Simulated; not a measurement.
# Single-point calculation, with input and output: CH6BS (charge +1)

The run: single-point calculation of CH6BS, charge +1. Method and program: RKS PBE0-D4/def2-TZVPP.

The geometry comes from this level: PBE0-D4/def2-TZVP.

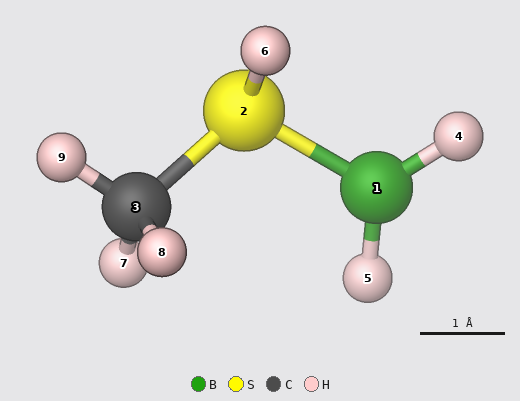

Figure 1. The input geometry (ball-and-stick view, seen at a tilt; atoms are numbered from 1 in the order of the input).

**Input**
```yaml
crystal:
  periodic: [false, false, false]
  atoms:
    - {symbol: B, position_ang: [-1.059559, 0.687157, -1.095687]}
    - {symbol: S, position_ang: [-0.668830, 0.065192, 0.603916]}
    - {symbol: C, position_ang: [0.928514, -0.775029, 0.583443]}
    - {symbol: H, position_ang: [-1.684668, 1.690786, -1.133191]}
    - {symbol: H, position_ang: [-0.727328, -0.019929, -1.984689]}
    - {symbol: H, position_ang: [-0.418532, 1.208486, 1.274661]}
    - {symbol: H, position_ang: [0.791928, -1.652623, -0.048758]}
    - {symbol: H, position_ang: [1.703740, -0.121313, 0.192531]}
    - {symbol: H, position_ang: [1.134736, -1.082728, 1.607773]}
basis:
  gaussian: {orbitals: def2-TZVPP}
total_charge: 1
hamiltonian: {xc: pbe0, dispersion: d4}
output: {orbitals: {seedname: orbitals}}
```

Run as:
```bash
dft run in.yaml --threads 2 --pin off --events-out ev --progress --plain --max-ram 4352MiB
```

**Output**
```
Functional definition: PBE0
  name "PBE0"
  cite "Adamo & Barone, J. Chem. Phys. 110, 6158 (1999) doi:10.1063/1.478522"
  cite "Perdew, Burke & Ernzerhof, Phys. Rev. Lett. 77, 3865 (1996) doi:10.1103/PhysRevLett.77.3865"
  parent pbe
  parameter a = 0.25
  parameter kappa = 0.804
  parameter beta = 0.06672455060314922
  exchange = (1 - a)*pbe_x(kappa = kappa, mu = beta*pi^2/3) + a*exact_x
  correlation = pbe_c(beta = beta)
1018 factors; their error is unknown
mean field evaluation 1: about -12626.4795 eV, gradient 5.4e1 eV
mean field evaluation 2: about -12625.0655 eV, gradient 5.6e1 eV
mean field evaluation 4: about -12633.2553 eV, gradient 1.7e0 eV
mean field evaluation 8: about -12633.2585 eV, gradient 5.1e-2 eV
mean field -12633.25853475 eV, -464.2636880219 hartree, gradient 4.2e-5 eV, S^2 0.000000; 0 other end points of the search recorded, 0 dependent functions left out
reference -12633.25856582 eV, -464.2636891636 hartree; 16, 16 occupied and 172, 172 virtual orbitals, 1018 factors
Total energy: -12633.35641886 eV, -464.2672851967 hartree
```

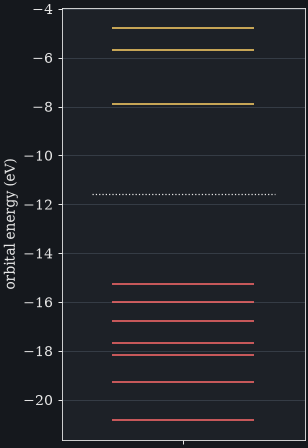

Figure 2. Orbital energies near the frontier; the dotted line parts filled from empty levels, and levels within 0.02 eV of each other stand side by side. Highest filled −15.26 eV, lowest empty −7.88 eV, 7.38 eV apart.

**Results in brief**

| quantity | value |
| --- | --- |
| outcome | converged |
| total energy | −12633.3564 eV |
| mean-field energy | −12633.2586 eV |
| dispersion energy | −0.0979 eV |
| SCF solution under orbital rotations | stable |
| HOMO | −15.26 eV |
| LUMO | −7.88 eV |
| hardware | 2 threads of Arm Neoverse V2, 23 GiB of memory available, shared host |
| wall time | 2.1 s (CPU time 4 s) |
| peak memory | 0.37 GiB |
